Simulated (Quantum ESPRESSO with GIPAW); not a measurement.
# Structure of InF₃

InF₃ (space group R3̄c, No. 167); a = 5.243 Å and c = 14.591 Å. Cell and atoms were relaxed with PBEsol in Quantum ESPRESSO with GIPAW.

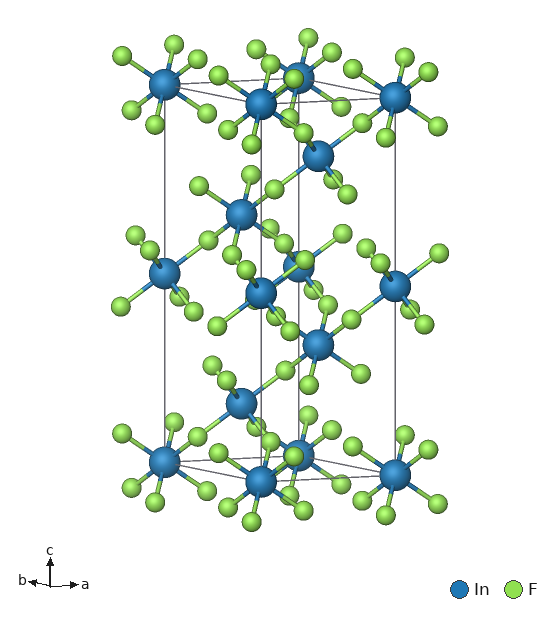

Thin lines mark the conventional cell. Atoms beyond the cell are drawn where they complete the neighbours of those inside.

Each In has six F neighbours, 2.08 Å away, at the corners of a regular octahedron. The InF₆ octahedra share corners with one another. Each F is bound to two In. Taken together, the bonds run through the whole crystal in three dimensions.

With 6 formula units in a cell of 347.4 Å³ the density is 4.93 g/cm³.

Measured cost: 10 min on 4 MPI ranks of Intel Xeon at 2.70GHz, shared host (Quantum ESPRESSO's pw.x, cell relaxation, PBEsol, InF3, 8 atoms, k-mesh 4×4×4, cutoff 55 Ry).

[This study's Quantum ESPRESSO runs used a patched development version (8.0dev).]
